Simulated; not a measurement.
# NaLaS₂: zone-centre modes as displacements

NaLaS₂ (space group P4/mmm, No. 123), with a = 4.105 Å and c = 5.564 Å. Drawn are three of the zone-centre modes. The arrows give direction and relative size of each atom's displacement. Modes computed with LDA by linear response (a plane-wave cutoff of 420 eV and 10 × 10 × 6 k-points), at the computed lattice constants.

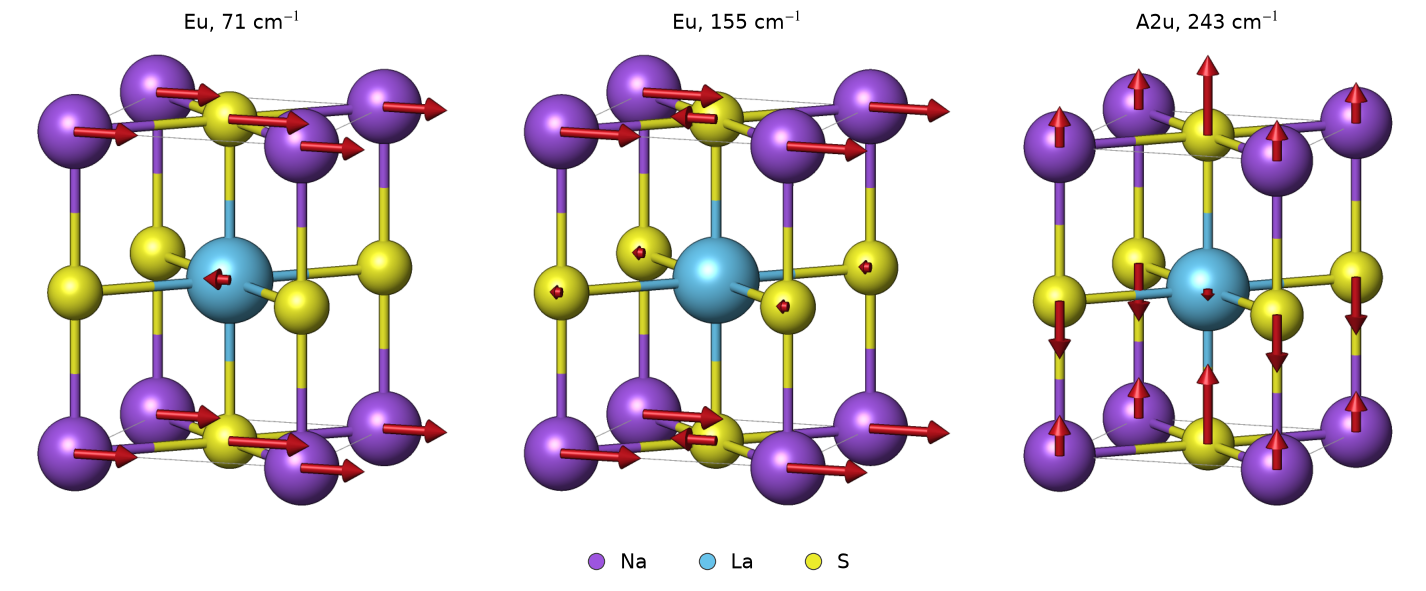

- The Eu mode at 71 cm⁻¹ is twofold, so the motion can also point elsewhere; in it S has 52 % of the kinetic energy.
- The Eu mode at 155 cm⁻¹ is twofold, so the motion can also point elsewhere; in it only Na and S atoms move. It absorbs infrared light.
- The A2u mode at 243 cm⁻¹: S has 84 % of the kinetic energy. It absorbs infrared light.
- For polar vibrations these are the transverse frequencies; the longitudinal partner, which the crystal's own electric field lifts, lies higher.

The run says nothing on whether this crystal structure is the stable one.

The run (DFPT phonons, LDA, NaLaS2, 4 atoms, k-mesh 10×10×6, cutoff 420 eV) took 3.1 min on 2 threads of Arm Neoverse V2, shared host.
